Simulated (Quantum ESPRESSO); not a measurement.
# NH₄Br: zone-centre modes as displacements

NH₄Br (space group P4̄3m, No. 215), a = 3.882 Å. The arrows show how the atoms move in one of the vibrations at the zone centre; half a period later all arrows turn round. Modes computed with LDA in Quantum ESPRESSO by linear response (a plane-wave cutoff of 680 eV and 6 × 6 × 6 k-points), at the computed lattice constants.

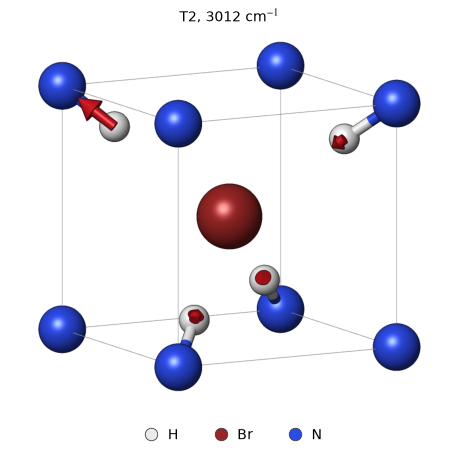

The T2 mode at 3012 cm⁻¹ is threefold, so the motion can also point elsewhere; in it H has 91 % of the kinetic energy.

Measured cost of this study's runs, whether or not they are used above (LDA, H4BrN, 6 atoms, k-mesh 6×6×6, cutoff 50 Ry), all on 4 MPI ranks of Arm Neoverse V2, shared host:

| program | run | wall time |
| --- | --- | --- |
| Quantum ESPRESSO's pw.x | SCF | 3.8 s |
| Quantum ESPRESSO's ph.x | phonons by linear response | 93 s |

Each time is that of one step. Some steps read the files of earlier runs, which need not all be listed here.

[This study's Quantum ESPRESSO runs used version 7.5.]
